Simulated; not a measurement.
# Screening in SrZrO3 (P4mm)

How strongly does SrZrO3 (P4mm) screen? Routes: perturbation theory, a sum over states and the RPA step of G0W0.

Calculated with an electronic-structure code; linear response on LDA, plane waves, PAW.

### 1. Set-up

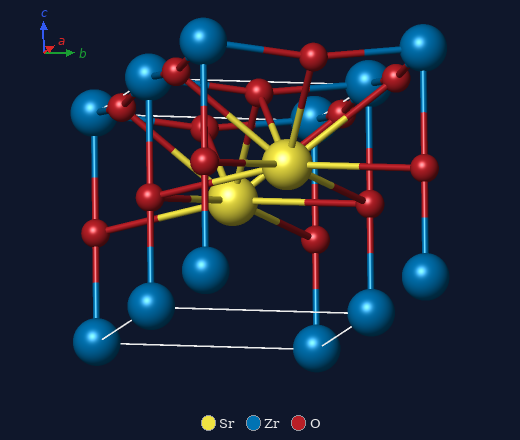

The cell as given, slightly off an axis (strontium yellow, zirconium blue, oxygen red). 2×1×1 cells are drawn. Some periodic images of atoms are drawn too.

Structure file:

```cif
data_structure
_symmetry_space_group_name_H-M 'P 1'
_symmetry_Int_Tables_number 1
_cell_length_a 4.1769
_cell_length_b 4.1769
_cell_length_c 4.2750
_cell_angle_alpha 90.000
_cell_angle_beta 90.000
_cell_angle_gamma 90.000
_cell_volume 74.58
loop_
_atom_site_label
_atom_site_type_symbol
_atom_site_fract_x
_atom_site_fract_y
_atom_site_fract_z
_atom_site_occupancy
Sr1 Sr 0.50000 0.50000 0.55898 1
Zr2 Zr 0.00000 0.00000 0.00460 1
O3 O 0.00000 0.00000 0.47900 1
O4 O 0.50000 0.00000 0.95071 1
O5 O 0.00000 0.50000 0.95071 1
```

The cell and positions are those that the Materials Project relaxed with its own functionals (PBE, PBE+U or r2SCAN), kept fixed.

### 2. Response to a homogeneous field

ε∞ sets how strongly the crystal screens. Perturbation theory gives it with local fields and without a sum over empty bands.

This step: dielectric response by perturbation theory, LDA, plane waves, PAW; PAW set soft_1.

Contents of input.yaml:

```yaml
crystal:
  lattice:
    - [4.176861, 0.0, 0.0]
    - [0.0, 4.176861, 0.0]
    - [0.0, 0.0, 4.274988]
  atoms:
    - { symbol: Sr, position: [0.5, 0.5, 0.558984] }
    - { symbol: Zr, position: [0.0, 0.0, 0.004599] }
    - { symbol: O, position: [0.0, 0.0, 0.479002] }
    - { symbol: O, position: [0.5, 0.0, 0.950708] }
    - { symbol: O, position: [0.0, 0.5, 0.950708] }
kpoints:
  mp_grid: { grid: [6, 6, 6] }
hamiltonian:
  xc: lda
  pseudopotentials: { kind: paw, paw: { folder: soft_1 }, xc_functional: pbe }
scf:
  occupations: { method: fixed }
dielectric: {}
```

Run with:

```bash
dft run input.yaml --threads 3 --pin off --max-ram 92160MiB --backend cuda --events-out ev --progress --plain --runs-dir out --devices 1 --max-vram 13GiB
```

Numbers of over 12 decimals in the logs are rounded to 6 here.

Log:

```text
GPUs: using 1 of 1 available (devices: 1).
Engine: dft, x86_64-unknown-linux-gnu
Pseudopotentials: kind: paw
Pseudopotential: Sr, paw, valence charge 10, recommended cutoff 420 eV (normal), soft_1/Sr.paw
Pseudopotential: Zr, paw, valence charge 12, recommended cutoff 420 eV (normal), soft_1/Zr.paw
Pseudopotential: O, paw, valence charge 6, recommended cutoff 420 eV (normal), soft_1/O.paw
Functional definition: SPW92
  exchange = slater_x
  correlation = pw_c
device memory: the entry about to start is reckoned to put 2.3 GiB on a device that reports 38.6 GiB free (of which the cap on the GPU budget leaves the run 13.0 GiB)
GPU FFT provider: cuFFT
GPU libraries: cuBLAS 13.8.2, cuFFT 12.4.0, cuSOLVER 12.3.4
Crystal: 5 atoms, lattice volume = 74.582 Å³
Basis set: ecut = 420 eV, 1407 PW (Γ), exchange–correlation on 60×60×60 points (8 copies of the dense FFT grid, shifted against one another)
Bands: 25, of which v1, the nominal top of the filled ones, is band 20 counted from 1 (19 counted from 0)
Symmetry: 8 space group operations
k-points: 80 of 216 (irreducible under 2 space group operations, time reversal used)
Non-local potential: Sr, projectors of the file, l = 0: 3, l = 1: 2, l = 2: 2
Non-local potential: Zr, projectors of the file, l = 0: 3, l = 1: 2, l = 2: 2, l = 3: 1
Non-local potential: O, projectors of the file, l = 0: 2, l = 1: 2, l = 2: 1
PAW form: soft (Blöchl's): semilocal exchange-correlation on the pseudo side does not see the compensation charge
PAW frozen core: Sr, regenerated for the run's functional, and the local potential with it (the file was generated under x = pbe(κ = 0.804, μ = 0.219515), c = pbe(β = 0.066725))
PAW frozen core: Zr, regenerated for the run's functional, and the local potential with it (the file was generated under x = pbe(κ = 0.804, μ = 0.219515), c = pbe(β = 0.066725))
PAW frozen core: O, regenerated for the run's functional, and the local potential with it (the file was generated under x = pbe(κ = 0.804, μ = 0.219515), c = pbe(β = 0.066725))
PAW one-centre angular grid: Sr, 110 points (default); XC on 64 Gauss nodes
PAW one-centre angular grid: Zr, 590 points (default); XC on 64 Gauss nodes
PAW one-centre angular grid: O, 110 points (default); XC on 64 Gauss nodes
Initial density: superposition of atomic densities (chi_scale 0.1, normalization cell, long waves kept (reshape's long-wave potential 0.00 eV rms))
Initial wavefunctions: pseudopotential atomic-orbital guess
GPU buffer pool allocated for 27000 grid points (all kernels)
GPU transforms: local potential and band sums: pruned to the plane-wave sphere, on 27×27×30
Functional: x = slater, c = lda
SCF iter   1: F=—  HF=-9197.167559 eV  |F-HF|=—  |Δ(HF+E_count)|=         —  Δρ=5.83e-2  dr2=1.93e0  ethr=3.10e-3  ⟨swp⟩=5.6  Hψ=9664  notcnv=0  defer=170
preconditioner: auto → Resta (q_TF=auto, 2.459 Å⁻¹)  ε∞=4.3  [insulator: Δε(μ)=2.618 eV  Ē_g=12.879 eV  n_scr=18 (ndim 8)  ℏωp=23.6 eV  f_vac=0.000  ε∞_Penn≈4.3]
SCF iter   2: F=—  HF=-9196.810379 eV  |F-HF|=—  |Δ(HF+E_count)|=   3.57e-1  Δρ=2.54e-2  dr2=5.52e-1  ethr=3.10e-3  ⟨swp⟩=2.9  Hψ=4135  notcnv=0  defer=183
SCF iter   3: F=—  HF=-9196.726068 eV  |F-HF|=—  |Δ(HF+E_count)|=   8.43e-2  Δρ=1.41e-2  dr2=1.35e-1  ethr=1.38e-3  ⟨swp⟩=2.7  Hψ=3157  notcnv=0  defer=220
SCF iter   4: F=—  HF=-9196.700232 eV  |F-HF|=—  |Δ(HF+E_count)|=   2.58e-2  Δρ=3.33e-3  dr2=6.25e-3  ethr=3.38e-4  ⟨swp⟩=2.9  Hψ=3802  notcnv=0  defer=233
SCF iter   5: F=—  HF=-9196.702167 eV  |F-HF|=—  |Δ(HF+E_count)|=   1.93e-3  Δρ=3.80e-3  dr2=8.71e-3  ethr=1.56e-5  ⟨swp⟩=2.5  Hψ=3842  notcnv=0  defer=236
SCF iter   6: F=—  HF=-9196.700390 eV  |F-HF|=—  |Δ(HF+E_count)|=   1.78e-3  Δρ=2.87e-4  dr2=5.48e-5  ethr=1.56e-5  ⟨swp⟩=2.1  Hψ=3108  notcnv=0  defer=236
SCF iter   7: F=—  HF=-9196.700435 eV  |F-HF|=—  |Δ(HF+E_count)|=   4.42e-5  Δρ=6.05e-5  dr2=3.34e-6  ethr=1.37e-7  ⟨swp⟩=2.2  Hψ=3365  notcnv=0  defer=222
SCF iter   8: F=—  HF=-9196.700468 eV  |F-HF|=—  |Δ(HF+E_count)|=   3.33e-5  Δρ=9.93e-6  dr2=8.56e-8  ethr=8.36e-9  ⟨swp⟩=2.1  Hψ=3367  notcnv=0  defer=189
SCF iter   9: F=—  HF=-9196.700468 eV  |F-HF|=—  |Δ(HF+E_count)|=   8.94e-9  Δρ=2.64e-6  dr2=5.63e-9  ethr=2.14e-10  ⟨swp⟩=2.9  Hψ=3613  notcnv=0  defer=189
SCF iter  10: F=—  HF=-9196.700468 eV  |F-HF|=—  |Δ(HF+E_count)|=  6.84e-10  Δρ=4.62e-7  dr2=1.81e-10  ethr=1.41e-11  ⟨swp⟩=2.0  Hψ=2698  notcnv=0  defer=189
SCF iter  11: F=-9196.700468 eV  HF=-9196.700468 eV  |F-HF|=2.36e-11  |Δ(HF+E_count)|=  7.28e-12  Δρ=2.13e-7  dr2=3.54e-11  ethr=1.00e-12  ⟨swp⟩=11.0  Hψ=9417  notcnv=0
SCF 1 converged in 11 iterations: F = -9196.700468 eV  dr2 = 3.54e-11
  greatest PAW one-centre occupation: 0.994 electrons in one spin orbital (limit 2), on the Zr atom at site 1 (counted from 0), in its partial waves of l = 0
the response reads at least the filled bands of the reference SCF and the lowest empty band at each k-point, and that SCF's band table does not vouch for those bands. The notice of the band table in this run's record says why
device memory: the entry about to start is reckoned to put 0.1 GiB (of the 0.1 GiB reckoned in all, the device holds 0.1 GiB already) on a device that reports 38.0 GiB free (of which the cap on the GPU budget leaves the run 13.0 GiB)
device memory: the entry about to start is reckoned to put 1.1 GiB (of the 1.1 GiB reckoned in all, the device holds 0.1 GiB already) on a device that reports 38.0 GiB free (of which the cap on the GPU budget leaves the run 13.0 GiB)
DFPT response loops at Γ: preconditioner auto → none (the input reference at scf.mixing.eps_inf says where Resta's filter doesn't serve); β = 0.50; Broyden in place of MSR1
── the response to a field inside a basis, on 6×6×6 k-points: an SCF that follows is theirs, and a resumed run solves both again ──
device memory: the entry about to start is reckoned to put 0.2 GiB on a device that reports 39.7 GiB free (of which the cap on the GPU budget leaves the run 12.9 GiB)
GPU FFT provider: cuFFT
GPU libraries: cuBLAS 13.8.2, cuFFT 12.4.0, cuSOLVER 12.3.4
Bands: 21, of which v1, the nominal top of the filled ones, is band 20 counted from 1 (19 counted from 0)
k-points: 18 of 216 (time reversal used)
Initial density: handed on by an earlier stage of this run
Initial wavefunctions: pseudopotential atomic-orbital guess (no wavefunctions were taken with the density)
GPU buffer pool allocated for 27000 grid points (all kernels)
GPU transforms: band sums: pruned to the plane-wave sphere, on 27×27×30
Eigensolver: Dense (18 Hₖ)
SCF iter   1: F=—  HF=-9196.700608 eV  |F-HF|=—  |Δ(HF+E_count)|=         —  Δρ=4.72e-4  dr2=3.00e-5  ethr=1.00e-1
preconditioner: auto → Resta (q_TF=auto, 2.459 Å⁻¹)  ε∞=4.0  [insulator: Δε(μ)=3.582 eV  Ē_g=14.927 eV  n_scr=18 (ndim 8)  ℏωp=25.8 eV  f_vac=0.005  ε∞_Penn≈4.0]
SCF iter   2: F=—  HF=-9196.700600 eV  |F-HF|=—  |Δ(HF+E_count)|=   8.30e-6  Δρ=2.04e-4  dr2=1.02e-5  ethr=7.51e-8
SCF iter   3: F=—  HF=-9196.700598 eV  |F-HF|=—  |Δ(HF+E_count)|=   1.90e-6  Δρ=9.98e-5  dr2=1.25e-6  ethr=2.56e-8
SCF iter   4: F=-9196.700597 eV  HF=-9196.700597 eV  |F-HF|=6.70e-9  |Δ(HF+E_count)|=   3.19e-7  Δρ=4.01e-6  dr2=1.13e-8  ethr=3.11e-9
SCF 1 converged in 4 iterations: F = -9196.700597 eV  dr2 = 1.13e-8
device memory: the entry about to start is reckoned to put 0.1 GiB on a device that reports 49.7 GiB free (of which the cap on the GPU budget leaves the run 12.9 GiB)
device memory: the entry about to start is reckoned to put 1.2 GiB on a device that reports 55.8 GiB free (of which the cap on the GPU budget leaves the run 12.9 GiB)
DFPT response loops at Γ: mixed as the last ones told, above
SCF converged after 11 iterations
Free energy (F): -9196.700468 eV
Harris-Foulkes:  -9196.700468 eV  (|F-HF|=2.36e-11)
Internal energy: -9196.700468 eV  (E = F + TS)
E sigma→0 (E₀):  -9196.700468 eV
Fermi energy:    7.980586 eV
--- Per-component energies (eV) ---
  E_band       = -208.043479
  E_kinetic    = 1049.315362
  E_local      = -2375.527970  (includes V_loc(G=0)·N_el)
  E_nonlocal   = 475.102864
  E_hartree    = 763.636556
  E_xc         = -539.516329
  E_vxc        = -611.116669  (∫ρ·V_xc dr)
  E_paw        = -5904.916361  (= ΣΔE_a)
  E_vpaw       = -273.092361  (= ΣTr[D̂ρ^β])
  E_aug_tail   = 0.002312  (compensation charges beyond the density's cutoff)
  E_ewald      = -2665.752204
  E_core_change = 0.955299  (= ΣΔE_core)
  E_smearing   = -0.000000  (= −TS)
  E_closure    = -0.000000  (closes the sum)
  Σ components = -9196.700468   (vs F -9196.700468, Δ=0.00e0)
--- Band table (eV; the first three rows and the last of 80) ---
  k-point 0: bands = [... 16 lower, 6.9692, 7.4430, 7.4430, 7.6127, 11.2035, 11.7890, 11.7890, 12.0404, ... 1 higher]
  k-point 1: bands = [... 16 lower, 6.7406, 6.9714, 7.5053, 7.5053, 11.2761, 12.2318, 12.2318, 12.5593, ... 1 higher]
  k-point 2: bands = [... 16 lower, 6.4291, 6.4429, 7.5502, 7.5502, 11.4365, 13.1671, 13.1671, 13.7480, ... 1 higher]
  k-point 79: bands = [... 16 lower, 4.8691, 7.8388, 7.9694, 7.9694, 14.0866, 14.0866, 14.2663, 14.2988, ... 1 higher]
--- Dielectric response (ions clamped): 3 representative field directions + reference, inside a basis on a mesh of 216 k-points (Σ response iterations 18) ---
  ε∞ (high-frequency dielectric tensor):
        4.564700     0.000000    -0.000000
        0.000000     4.564700     0.000000
       -0.000000     0.000000     4.465896
  Born effective charges Z* (e; rows j = field, columns β = displacement):
    site 0:
         2.56377    0.00000   -0.00000
         0.00000    2.56377    0.00000
         0.00000    0.00000    2.43176
    site 1:
         5.80740    0.00000   -0.00000
         0.00000    5.80740    0.00000
        -0.00000    0.00000    5.57687
    site 2:
        -1.75003    0.00000   -0.00000
         0.00000   -1.75003    0.00000
        -0.00000    0.00000   -4.52042
    site 3:
        -4.72910    0.00000    0.00000
         0.00000   -1.89203    0.00000
         0.00000    0.00000   -1.74411
    site 4:
        -1.89203    0.00000    0.00000
         0.00000   -4.72910    0.00000
        -0.00000    0.00000   -1.74411
  Z* charge neutrality: 8.808e-3 e pre-enforcement
  solved inside a basis spanned on kpoints, on 6×6×6 k-points, its susceptibility summed on 10×10×10: ε∞ is read to err by 1.4e-2, Z* by 3.3e-2 e (field_mesh: kpoints solves on kpoints); Z* is corrected for what the basis lacks
```

Wall time 39 s (1 × NVIDIA H100 80GB HBM3 (shared by 6 runs) with 3 threads of AMD EPYC 7R13 (Zen 3), shared host); peak memory 1.5 GiB; 50 s of CPU time.

Numbers from this step:

```
stated error of ε∞ : 0.014
```

One over ε∞ averages 0.22, near the quarter of exact exchange in PBE0.

High-frequency dielectric tensor:

```
4.56 0.00 0.00
0.00 4.56 0.00
0.00 0.00 4.47
```

Born effective charge (e), principal values of the symmetric part by kind of site:

```
atom  atoms with these values    low  middle   high   mean
 Sr1                        1   2.43    2.56   2.56   2.52
 Zr2                        1   5.58    5.81   5.81   5.73
  O3                        1  -4.52   -1.75  -1.75  -2.67
  O4                        2  -4.73   -1.89  -1.74  -2.79
```

In full for O3:

```
-1.75  0.00  0.00
 0.00 -1.75  0.00
 0.00  0.00 -4.52
```

### 3. Independent-particle spectrum

The independent-particle spectrum shows where the oscillator strength lies, before excitons and local fields.

This step: independent-particle optics on LDA, plane waves, PAW; PAW set soft_1.

Changes to input.yaml since step 2:

```diff
@@ -18,2 +18,4 @@
   occupations: { method: fixed }
-dielectric: {}
+  n_extra_bands: 51
+output:
+  optics: { e_range: [0, 25], de: 0.1, sigma: 0.2 }
```

Log:

```text
[...]
GPUs: using 1 of 1 available (devices: 1).
[...]
GPU FFT provider: cuFFT
GPU libraries: cuBLAS 13.8.2, cuFFT 12.4.0, cuSOLVER 12.3.4
Crystal: 5 atoms, lattice volume = 74.582 Å³
Basis set: ecut = 420 eV, 1407 PW (Γ)
Bands: 71, of which v1, the nominal top of the filled ones, is band 20 counted from 1 (19 counted from 0)
Symmetry: 8 space group operations
[...]
k-points: 40 of 216 (time reversal used)
[...]
GPU buffer pool allocated for 27000 grid points (all kernels)
[...]
SCF iter   1: F=—  HF=-9197.162426 eV  |F-HF|=—  |Δ(HF+E_count)|=         —  Δρ=5.75e-2  dr2=1.86e0  ethr=3.10e-3  ⟨swp⟩=4.5  Hψ=10228  notcnv=0  defer=1844
[...]
SCF iter  11: F=-9196.700465 eV  HF=-9196.700465 eV  |F-HF|=0.00e0  |Δ(HF+E_count)|=  4.37e-11  Δρ=7.46e-8  dr2=3.40e-12  ethr=1.00e-12  ⟨swp⟩=14.3  Hψ=23878  notcnv=0
SCF 1 converged in 11 iterations: F = -9196.700465 eV  dr2 = 3.40e-12
[...]
Optics k sum: 0 of 40 k-points
Optics k sum: 2 of 40 k-points
[...]
Optics k sum: 40 of 40 k-points
[...]
SCF converged after 11 iterations
Free energy (F): -9196.700465 eV
[...]
Internal energy: -9196.700465 eV  (E = F + TS)
E sigma→0 (E₀):  -9196.700465 eV
Fermi energy:    7.980590 eV
[...]
--- Band table (eV; the first three rows and the last of 40) ---
  k-point 0: bands = [... 16 lower, 6.9692, 7.4430, 7.4430, 7.6127, 11.2035, 11.7890, 11.7890, 12.0404, ... 47 higher]
  k-point 1: bands = [... 16 lower, 6.7406, 6.9714, 7.5053, 7.5053, 11.2761, 12.2318, 12.2318, 12.5593, ... 47 higher]
  k-point 2: bands = [... 16 lower, 6.4291, 6.4429, 7.5502, 7.5502, 11.4365, 13.1671, 13.1671, 13.7480, ... 47 higher]
  k-point 39: bands = [... 16 lower, 4.8691, 7.8388, 7.9694, 7.9694, 14.0866, 14.0866, 14.2663, 14.2988, ... 47 higher]
```

Elapsed: 27 s, on 1 × NVIDIA H100 80GB HBM3 (shared by 6 runs) with 3 threads; peak memory 1.5 GiB.

Numbers from this step:

```
ε∞ without local fields (xx, yy, zz)                                   : 4.745, 4.745, 4.712
electrons in the f-sum (xx, yy, zz)                                    : 30.38, 30.38, 30.39
bands in the explicit sum (the static value is completed to all bands) : 71
```

The sum gives ε∞ = 4.75 and 4.71 without local fields.

(Part 1 of 2 ends here.)

[Paths, hosts, dates, memory and timing lines, banners, echoed tables and standing remarks are left out of the program output.]

[Logs are printed without paths, hosts, clocks, repeated set-up lines and the standing remarks that a program may print on its own settings, such as how far it seeks lower states.]

[Runs of the session that timed out or met a known fault of the program may be left out.]

[Cells called generated may have been cut or substituted from an entry of the Crystallography Open Database or the Materials Project.]

[Hosts, paths, dates, database ids (printed as entryN), source tags and the programs' standing remarks are cut or masked in the printed files.]
